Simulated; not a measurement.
# TaCl₂F₃: single points with varied inputs, part 2 of 2

Gaussian basis; the settings change from run to run.

## 7. HF/def2-TZVPD

Options: high accuracy, the search for lower states set to full.

Contents of in.yaml:

```yaml
crystal:
  periodic: [false, false, false]
  atoms:
    - {symbol: F, position_ang: [-1.165033, 0.670439, -1.307969]}
    - {symbol: Ta, position_ang: [-0.036072, -0.053795, 0.001881]}
    - {symbol: F, position_ang: [-1.326129, -1.344614, 0.287996]}
    - {symbol: F, position_ang: [0.981889, -0.889145, 1.336314]}
    - {symbol: Cl, position_ang: [1.624331, -0.350411, -1.521135]}
    - {symbol: Cl, position_ang: [-0.036787, 1.903424, 1.156812]}
basis:
  gaussian: {orbitals: def2-TZVPD}
hamiltonian: {xc: {name: HF}}
accuracy: high
scf: {lower_state_search: full}
```

Command:

```bash
dft run in.yaml --threads 4 --pin off --events-out ev --progress --plain --max-ram 10444MiB
```

What it wrote:

```text
Functional definition: HF
  name "HF"
  cite "Fock, Z. Phys. 61, 126 (1930) doi:10.1007/BF01340294"
  parent pbe
  exchange = exact_x
  correlation = 0
4049 factors; integrals over basis functions are off by at most 7.5e-7 eV
mean field evaluation 1: about -34665.9278 eV, gradient 6.2e1 eV
mean field evaluation 2: about -34665.9289 eV, gradient 6.2e1 eV
mean field evaluation 4: about -34672.7615 eV, gradient 2.5e0 eV
mean field evaluation 8: about -34672.7880 eV, gradient 1.2e-1 eV
mean field evaluation 16: about -34659.5161 eV, gradient 7.8e1 eV
mean field evaluation 32: about -34672.7044 eV, gradient 3.9e0 eV
mean field -34672.78813069 eV, -1274.2014617430 hartree, gradient 2.5e-8 eV, S^2 0.000000; 2 other end points of the search recorded, 0 dependent functions left out
reference -34672.78813069 eV, -1274.2014617430 hartree; 37, 37 occupied and 218, 218 virtual orbitals, 4049 factors
Total energy: -34672.78813069 eV, -1274.2014617430 hartree
```

Wall time 6.5 s (4 threads of AMD EPYC 9R45, shared host); peak memory 1.8 GiB.

## 8. revPBE0/x2c-TZVPPall

Set apart from the defaults: finite nuclei, D3(BJ) with three-body dispersion, high accuracy.

Changes to in.yaml since step 7:

```diff
@@ -10,5 +10,5 @@
 basis:
-  gaussian: {orbitals: def2-TZVPD}
-hamiltonian: {xc: {name: HF}}
+  gaussian: {orbitals: x2c-TZVPPall, nuclear_model: gaussian}
+hamiltonian: {xc: {name: revPBE0}, dispersion: d3bjatm}
 accuracy: high
-scf: {lower_state_search: full}
+output: {forces: true}
```

Same command.

What it wrote:

```text
Functional definition: revPBE0
  name "revPBE0"
  cite "Zhang & Yang, Phys. Rev. Lett. 80, 890 (1998) doi:10.1103/PhysRevLett.80.890"
  cite "Adamo & Barone, J. Chem. Phys. 110, 6158 (1999) doi:10.1063/1.478522"
  cite "Perdew, Burke & Ernzerhof, Phys. Rev. Lett. 77, 3865 (1996) doi:10.1103/PhysRevLett.77.3865"
  parameter a = 0.25
  parameter kappa = 1.245
  parameter beta = 0.06672455060314922
  exchange = (1 - a)*pbe_x(kappa = kappa, mu = beta*pi^2/3) + a*exact_x
  correlation = pbe_c(beta = beta)
4425 factors; integrals over basis functions are off by at most 4.3e-8 eV
mean field evaluation 1: about -457925.6409 eV, gradient 7.2e1 eV
mean field evaluation 2: about -457873.4426 eV, gradient 2.1e2 eV
mean field evaluation 4: about -457932.7136 eV, gradient 7.6e0 eV
mean field evaluation 8: about -457932.9634 eV, gradient 8.6e-1 eV
mean field evaluation 16: about -457932.9651 eV, gradient 2.1e-4 eV
mean field -457932.96514245 eV, -16828.7260708729 hartree, gradient 7.7e-8 eV, S^2 0.000000; 0 other end points of the search recorded, 0 dependent functions left out
the calculation of the forces begins
reference -457932.96514778 eV, -16828.7260710689 hartree; 67, 67 occupied and 207, 207 virtual orbitals, 4425 factors
Total energy: -457933.29742994 eV, -16828.7382822129 hartree
Relativity: scalar
Atom 0 at    -1.165033     0.670439    -1.307969 Å, force     0.043190    -0.024036     0.047069 eV/Å
Atom 1 at    -0.036072    -0.053795     0.001881 Å, force    -0.062999    -0.062982     0.014010 eV/Å
Atom 2 at    -1.326129    -1.344614     0.287996 Å, force     0.114071     0.114249    -0.025315 eV/Å
Atom 3 at     0.981889    -0.889145     1.336314 Å, force    -0.034680     0.032587    -0.048818 eV/Å
Atom 4 at     1.624331    -0.350411    -1.521135 Å, force    -0.058427     0.009099     0.052751 eV/Å
Atom 5 at    -0.036787     1.903424     1.156812 Å, force    -0.001154    -0.068917    -0.039696 eV/Å
Dipole moment:     0.099755     0.099828    -0.022120 e Å
```

It took 13 s on 4 threads of AMD EPYC 9R45, shared host; peak memory 2.5 GiB.

Largest force 0.163 eV/Å, dipole 0.69 D.

## 9. SPW92/def2-mTZVPP

Changes to in.yaml since step 8:

```diff
@@ -10,5 +10,4 @@
 basis:
-  gaussian: {orbitals: x2c-TZVPPall, nuclear_model: gaussian}
-hamiltonian: {xc: {name: revPBE0}, dispersion: d3bjatm}
-accuracy: high
+  gaussian: {orbitals: def2-mTZVPP}
+hamiltonian: {xc: {name: SPW92}}
 output: {forces: true}
```

Launched as before.

What it wrote:

```text
Functional definition: SPW92
  name "SPW92"
  cite "Dirac, Proc. Camb. Phil. Soc. 26, 376 (1930) doi:10.1017/S0305004100016108"
  cite "Slater, Phys. Rev. 81, 385 (1951) doi:10.1103/PhysRev.81.385"
  cite "Perdew & Wang, Phys. Rev. B 45, 13244 (1992) doi:10.1103/PhysRevB.45.13244"
  exchange = slater_x
  correlation = pw_c
1317 factors; their error is unknown
mean field evaluation 1: about -34619.0470 eV, gradient 6.6e1 eV
mean field evaluation 2: about -34518.4366 eV, gradient 2.6e2 eV
mean field evaluation 4: about -34625.3153 eV, gradient 1.1e1 eV
mean field evaluation 8: about -34625.5460 eV, gradient 2.0e-1 eV
mean field evaluation 16: about -34625.5407 eV, gradient 7.4e-4 eV
mean field -34625.54073917 eV, -1272.4651521301 hartree, gradient 7.3e-5 eV, S^2 0.000000; 0 other end points of the search recorded, 0 dependent functions left out
the calculation of the forces begins
reference -34625.54077395 eV, -1272.4651534082 hartree; 37, 37 occupied and 125, 125 virtual orbitals, 1317 factors
Total energy: -34625.54077395 eV, -1272.4651534082 hartree
Atom 0 at    -1.165033     0.670439    -1.307969 Å, force    -0.187835     0.091112    -0.193162 eV/Å
Atom 1 at    -0.036072    -0.053795     0.001881 Å, force     0.125493     0.125678    -0.027776 eV/Å
Atom 2 at    -1.326129    -1.344614     0.287996 Å, force    -0.125572    -0.125547     0.027835 eV/Å
Atom 3 at     0.981889    -0.889145     1.336314 Å, force     0.135357    -0.143613     0.204921 eV/Å
Atom 4 at     1.624331    -0.350411    -1.521135 Å, force     0.050151    -0.006053    -0.044334 eV/Å
Atom 5 at    -0.036787     1.903424     1.156812 Å, force     0.002406     0.058424     0.032517 eV/Å
Dipole moment:     0.079903     0.079963    -0.017717 e Å
```

Run time: 0.5 s. Hardware: 4 threads of AMD EPYC 9R45, shared host; peak memory 0.26 GiB.

Largest force 0.284 eV/Å, dipole 0.55 D.

## 10. PBE-QIDH/ANO-RCC-VTZP

Set apart from the defaults: relativity set to scalar.

Changes to in.yaml since step 9:

```diff
@@ -10,4 +10,3 @@
 basis:
-  gaussian: {orbitals: def2-mTZVPP}
-hamiltonian: {xc: {name: SPW92}}
-output: {forces: true}
+  gaussian: {orbitals: ANO-RCC-VTZP}
+hamiltonian: {xc: {name: PBE-QIDH}, pseudopotentials: {relativity: scalar}}
```

Same command.

What it wrote:

```text
Functional definition: PBE-QIDH
  name "PBE-QIDH"
  cite "Brémond, Sancho-García, Pérez-Jiménez & Adamo, J. Chem. Phys. 141, 031101 (2014) doi:10.1063/1.4890314"
  cite "Perdew, Burke & Ernzerhof, Phys. Rev. Lett. 77, 3865 (1996) doi:10.1103/PhysRevLett.77.3865"
  parameter a = 3^(-1/3)
  parameter c = 1/3
  exchange = (1 - a)*pbe_x + a*exact_x
  correlation = (1 - c)*pbe_c + c*(mp2_os + mp2_ss)
1966 factors; integrals over basis functions are off by at most 7.0e-4 eV
mean field evaluation 1: about -457883.9891 eV, gradient 6.8e1 eV
mean field evaluation 2: about -457884.0602 eV, gradient 6.8e1 eV
mean field evaluation 4: about -457891.2462 eV, gradient 1.2e1 eV
mean field evaluation 8: about -457891.3337 eV, gradient 5.6e-1 eV
mean field evaluation 16: about -457891.3345 eV, gradient 3.1e-4 eV
mean field -457891.33454623 eV, -16827.1961746801 hartree, gradient 4.1e-6 eV, S^2 0.000000; 0 other end points of the search recorded, 0 dependent functions left out
36 core orbitals not correlated: weight in the atoms' cores, before any rotation towards them, 1.000 or more for the frozen orbitals, at most 0.000 for the correlated occupied ones
reference -457891.33456756 eV, -16827.1961754639 hartree; 31, 31 occupied and 195, 195 virtual orbitals, 1966 factors
second order -75.15623193 eV of doubles, -0.00000000 eV of singles
Total energy: -457916.38664487 eV, -16828.1168223241 hartree
Relativity: scalar
```

Run time: 11 s. Hardware: 4 threads of AMD EPYC 9R45, shared host; peak memory 1.3 GiB.

## 11. All runs side by side

```csv
level,charge,multiplicity,geometry,functions,energy (eV),time
HSE06/def2-TZVP,0,1,relaxed,207,-34819.238,1.7 s
B97/def2-TZVPD,0,1,relaxed,255,-34755.453,2.8 s
rPW86-PBE/def2-TZVPP,0,1,relaxed,233,-34798.632,2.2 s
B3LYP5/ANO-RCC-VTZP,0,1,relaxed,262,-457977.662,14 s
revPBE0/def2-SVP,0,1,shaken,110,-34734.095,0.7 s
HF/def2-TZVPD,0,1,relaxed,255,-34672.788,6.5 s
revPBE0/x2c-TZVPPall,0,1,relaxed,274,-457933.297,13 s
SPW92/def2-mTZVPP,0,1,relaxed,162,-34625.541,0.5 s
PBE-QIDH/ANO-RCC-VTZP,0,1,relaxed,262,-457916.387,11 s
```

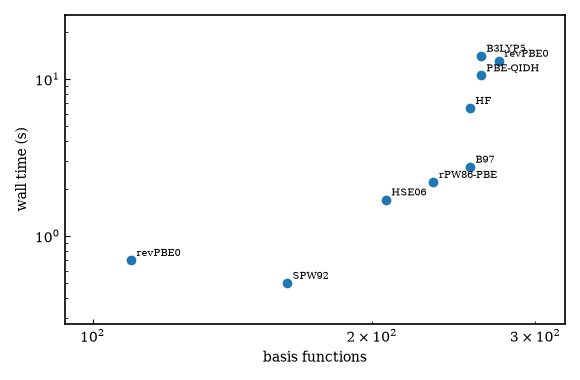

Wall time against the number of basis functions (shared host).

## 12. Outcome

What follows sums up all 2 parts.

| quantity | value |
| --- | --- |
| runs | 9 |
| quickest | SPW92/def2-mTZVPP, 0.5 s |
| slowest | B3LYP5/ANO-RCC-VTZP, 14 s |
| spread of total energies, same state and geometry | 423352.1 eV |
| dipole, same state and geometry | 0.55 to 0.78 D |

**Reading.** Run time spans a factor of 28, from SPW92/def2-mTZVPP to B3LYP5/ANO-RCC-VTZP. The jobs differ in tasks and options as well as level. Total energies at one charge and spin differ by 423352 eV between levels, so only differences within one level mean anything. Some of these runs are scalar-relativistic and others not, which shifts the totals of all-electron atoms past neon by eV; core potentials, where a basis has them, take the core out of the total altogether. At the PBE0-D4/def2-TZVP geometry and in the same state, runs without warnings or point charges leave forces up to 1.06 eV/Å (rPW86-PBE/def2-TZVPP), against 2.5 eV/Å where the atoms were moved. At that geometry and state the dipole changes by 41 % between the lowest and highest value.
